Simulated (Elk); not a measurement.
# Cost against accuracy in the optics of MgI2, part 2 of 2

Settings are changed, step by step, from a base run on MgI2. The cell comes from an older database entry, whose edges can differ from later determinations, mostly by under a per cent.

Elk 11.2.3 (patched build); DFT, LDA, all-electron APW+lo, Dirac cores, scalar-relativistic bands, independent-particle optical response without local fields.

So far. Step 9 (Functional TB-mBJ): ε∞ goes from 5.12 to 4.11, at 4.8 times the base run's time with the bands' step included (this step alone took 1.6 s, against 1.3 s). Step 10 (RPA with local fields, TB-mBJ): Against “functional TB-mBJ”: ε∞ goes from 4.11 to 3.31, at 8.1 times that run's time with the bands' step included (this step alone took 8.7 min, against 1.6 s).

The database entry behind the starting cell has ideal inner coordinates that were not refined, so it need not match the best structure at ambient conditions.

**11. Bootstrap kernel, TB-mBJ**

This step: DFT, mBJ, all-electron APW+lo, Dirac cores, scalar-relativistic bands, linear-response TDDFT with the bootstrap kernel, optical limit (Elk 11.2.3 (patched build)).

elk.in reads:

```
tasks
  320

fxctype
  210

gmaxrf
  2.0

optcomp
  1 1
  3 3

xctype
  100 208 12

metagga
  .true.

nempty
  9

lorbcnd
  .true.

rgkmax
  7.0

swidth
  0.0055124

wplot
  400 100 0
  0.0 0.58799

sppath
  './'

avec
  7.823466155986 0.000000000000 0.000000000000
  -3.911733077993 6.775320436732 0.000000000000
  0.000000000000 0.000000000000 13.001315737425

atoms
  2
  'I.in'
  2
  0.666666666667 0.333333333333 0.750000000000   0.000 0.000 0.000
  0.333333333333 0.666666666667 0.250000000000   0.000 0.000 0.000
  'Mg.in'
  1
  0.000000000000 0.000000000000 0.000000000000   0.000 0.000 0.000

ngridk
  9 9 4
```

The run is started by

```sh
$ OMP_NUM_THREADS=4 elk
```

Numbers of over 12 decimals in the logs are rounded to 6 here.

Log:

```text
┌─────────────────────────────────┐
│ Elk code version 11.2.3 started │
└─────────────────────────────────┘

Info(readinput): parameters set by metagga option
 lmaxi : 2
 gmaxvr :    16.00000000
 nrmtscf :    3.000000000
 msmgmt : 4
 epspot :    1000000.000
 epsengy :   0.1000000000E-05
 rminall :   0.1000000000E-04

┌────────────────────┐
│ Current task : 320 │
└────────────────────┘
```

Wall time 8.8 min (4 threads of Arm Neoverse V2, shared host); peak memory 0.21 GiB.

The run was cut off at its time limit.

**12. Ground state with TB-mBJ and spin-orbit coupling**

This step: DFT, mBJ, all-electron APW+lo, Dirac cores, scalar-relativistic bands with second-variational spin-orbit coupling, ground state (Elk 11.2.3 (patched build)).

elk.in, as its differences from that of step 11:

```diff
@@ -1,13 +1,4 @@
 tasks
-  320
-
-fxctype
-  210
-
-gmaxrf
-  2.0
-
-optcomp
-  1 1
-  3 3
+  1
+  120
 
@@ -28,8 +19,16 @@
 
+spinorb
+  .true.
+
+cmagz
+  .true.
+
 swidth
-  0.0055124
+  0.0018375
 
-wplot
-  400 100 0
-  0.0 0.58799
+maxscl
+  100
+
+epsengy
+  1e-05
```

The run is started by

```sh
$ OMP_NUM_THREADS=4 elk
```

Log:

```text
al energy (target)   :   0.3274107421E-03 (  0.1000000000E-04)

[... 11 loops left out ...]

┌──────────────────┐
│ Loop number : 14 │
└──────────────────┘

Energies :
 Fermi                       :     0.131056
 sum of occupied eigenvalues :     -8800.7862382236
 electron kinetic            :      15303.736659821
 core electron kinetic       :      14862.733715596
 Coulomb                     :     -29362.123830373
 Coulomb potential           :     -23589.568765717
 nuclear-nuclear             :     -1239.9195021932
[...]
error                       :   0.4991542923E-03

Moments :
 interstitial                :   0.2020863253E-22
 muffin-tins
  species : 1 (I)
   atom 1                    :  -0.3048033115E-20
   atom 2                    :  -0.3048033115E-20
  species : 2 (Mg)
   atom 1                    :  -0.1757601347E-25
 total in muffin-tins        :  -0.6096083805E-20
 total moment                :  -0.6075875173E-20

Tran-Blaha '09 constant c :    1.231177627

┌──────────────────────────────┐
│ Self-consistent loop stopped │
└──────────────────────────────┘

Warning : core states of species 1 leak from the muffin-tin :   0.1934173707E-03

Wrote STATE.OUT
[key lines of the parts left out:]
total energy                :     -14058.387168204
```

It took 4.3 min on 4 threads; peak memory 0.85 GiB.

Numbers from this step:

| Item | Value |
| --- | --- |
| Fermi energy | 3.566 eV |
| DOS at the Fermi level | 2.02e-9 states/eV/cell |
| gap on the k-mesh | 4.168 eV |
| direct gap on the mesh | 4.598 eV |
| total moment | -6.08e-21 μB |

With TB-mBJ and spin-orbit coupling the gap on the mesh is 4.17 eV, against 3.32 eV in the first ground state.

**13. Spin-orbit coupling, TB-mBJ**

Does spin-orbit coupling matter here? It needs spinor wave functions, so it costs several times more.

This step: DFT, mBJ, all-electron APW+lo, Dirac cores, scalar-relativistic bands with second-variational spin-orbit coupling, independent-particle optical response without local fields (Elk 11.2.3 (patched build)).

elk.in, as its differences from that of step 12:

```diff
@@ -1,4 +1,7 @@
 tasks
-  1
-  120
+  121
+
+optcomp
+  1 1
+  3 3
 
@@ -26,9 +29,7 @@
 swidth
-  0.0018375
+  0.0055124
 
-maxscl
-  100
-
-epsengy
-  1e-05
+wplot
+  400 100 0
+  0.0 0.58799
```

The run is started by

```sh
$ OMP_NUM_THREADS=4 elk
```

Log:

```text
┌─────────────────────────────────┐
│ Elk code version 11.2.3 started │
└─────────────────────────────────┘

Info(readinput): parameters set by metagga option
 lmaxi : 2
 gmaxvr :    16.00000000
 nrmtscf :    3.000000000
 msmgmt : 4
 epspot :    1000000.000
 epsengy :   0.1000000000E-05
 rminall :   0.1000000000E-04

┌────────────────────┐
│ Current task : 121 │
└────────────────────┘

Warning(chksvso): spin-orbit splittings by the second variation are low [figures from our tests cut]: local-orbitals by j (lorbdm 7 and 8, zora) mend levels alone

Warning(init1): few empty states an atom for a second variation :    9.000000000
 they are its basis, with spin, DFT+U, afieldc (12 by default), in Hartree-Fock and RDMFT; 30 and more for pressures

Info(dielectric):
 dielectric tensor written to EPSILON_ij.OUT
 optical conductivity written to SIGMA_ij.OUT
 for components
  i = 1, j = 1
  i = 3, j = 3

┌──────────────────┐
│ Elk code stopped │
└──────────────────┘
```

Elapsed: 4.9 s, on 4 threads; peak memory 0.09 GiB.

Numbers from this step:

```
electronic dielectric constant ε∞, mean over x, y and z (by symmetry where fewer were run) : 4.131
```

TB-mBJ gaps from this build of Elk lie 0.1 to 0.25 eV off published all-electron values in test cases.

The Im ε, E ∥ x has structure finer than the step of the table below, so its rows give means over 1 eV, whole bins alone (the curve runs from 0 to 16.0 eV). Peaks (eV: height): functional TB-mBJ 7.3: 9.58; spin-orbit coupling, TB-mBJ 6.4: 7.99, 7.3: 8.99.

The runs together, line E ∥ x. Table of Im ε, E ∥ x by photon energy; means over each step:

```tsv
photon energy (eV)	functional TB-mBJ	spin-orbit coupling, TB-mBJ
1	0.0180	0.0186
2	0.0415	0.0432
3	0.0817	0.0865
4	0.184	0.217
5	1.09	1.49
6	6.05	6.15
7	8.16	7.97
8	7.97	7.71
9	4.71	4.60
10	2.82	2.90
11	2.02	2.02
12	1.32	1.34
13	1.02	1.01
14	0.717	0.734
15	0.587	0.591
```

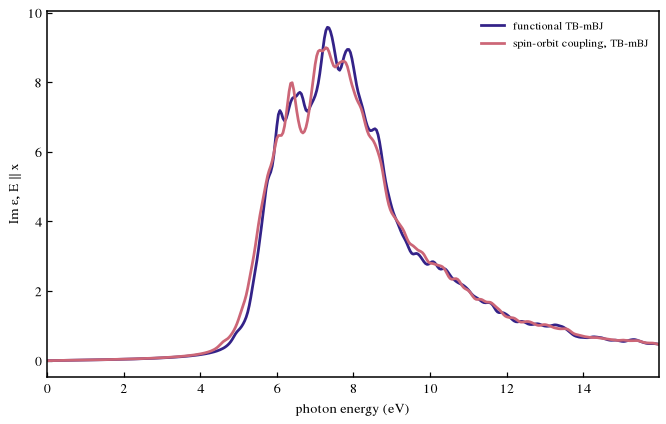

Im ε, E ∥ x, plotted against photon energy.

Against “functional TB-mBJ”: ε∞ goes from 4.11 to 4.13, at 3.6 times that run's time with the bands' step included (this step alone took 4.9 s, against 1.6 s).

**14. Runs side by side**

Missteps, static runs and runs along another axis are left out of this table.

Times include the step that made the bands; memory is that of the last step alone.

Times are for 4 threads of Arm Neoverse V2, shared host. Results by setting:

```tsv
no.	run	electronic dielectric constant ε∞, mean over x, y and z (by symmetry where fewer were run)	time	memory (GiB)
1	independent particles	5.123	15 s	0.03
2	RPA with local fields	4.193	6 min	0.11
3	bootstrap kernel	4.680	6.1 min	0.12
4	functional PBE	4.923	19 s	0.05
5	functional TB-mBJ	4.106	73 s	0.08
6	RPA with local fields, TB-mBJ	3.310	9.9 min	0.21
7	spin-orbit coupling, TB-mBJ	4.131	4.4 min	0.09
```

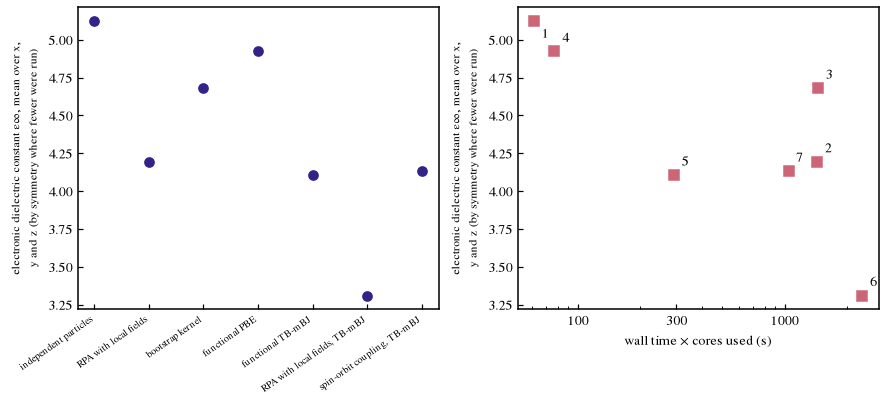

The series as plots; the last panel sets the first result against cost, with the runs numbered as in the table.

**15. Summary of results**

```json
{
  "electronic dielectric constant ε∞, mean over x, y and z (by symmetry where fewer were run) (independent particles)": "5.12"
}
```

ε∞ moves most in “RPA with local fields, TB-mBJ” (-35 %), “functional TB-mBJ” (-20 %) and “RPA with local fields” (-18 %). It changes by under 1 % in “spin-orbit coupling, TB-mBJ, against functional TB-mBJ”. On the mesh the gap is 3.32 eV and the least direct gap 3.37 eV. With PBE the gap on the mesh is 3.48 eV, against 3.32 eV in the first ground state. With TB-mBJ the gap on the mesh is 4.50 eV, against 3.32 eV in the first ground state. With TB-mBJ and spin-orbit coupling the gap on the mesh is 4.17 eV, against 3.32 eV in the first ground state. Across the runs of step 14 the electronic dielectric constant ε∞, mean over x, y and z (by symmetry where fewer were run) runs from 3.31 (RPA with local fields, TB-mBJ) to 5.12 (independent particles), while the wall time spans a factor of 39. In the base spectrum excitons and phonon-assisted transitions are missing, and so are local fields; LDA gaps are as a rule too small, which pulls the onset down and ε∞ up. Long-range and bootstrap kernels model the attraction of electron and hole only roughly. Spin-orbit coupling is left out of the base run although heavy atoms are present. In the base run the sum runs over mesh points 0.23 Å⁻¹ apart with no interpolation, so peaks are partly noise of the mesh and static values carry its error. Besides steps told in other documents, this task had 1 step that ran out of time; those not told in a step above aren't shown.

[Machine, clock and banner lines and Python warnings are left out of the logs.]

[Logs are printed without paths, hosts, clocks, repeated set-up lines and the standing remarks that a program may print on its own settings, such as how far it seeks lower states.]

[Hosts, paths, dates, database ids (printed as entryN), source tags and the programs' standing remarks are cut or masked in the printed files.]
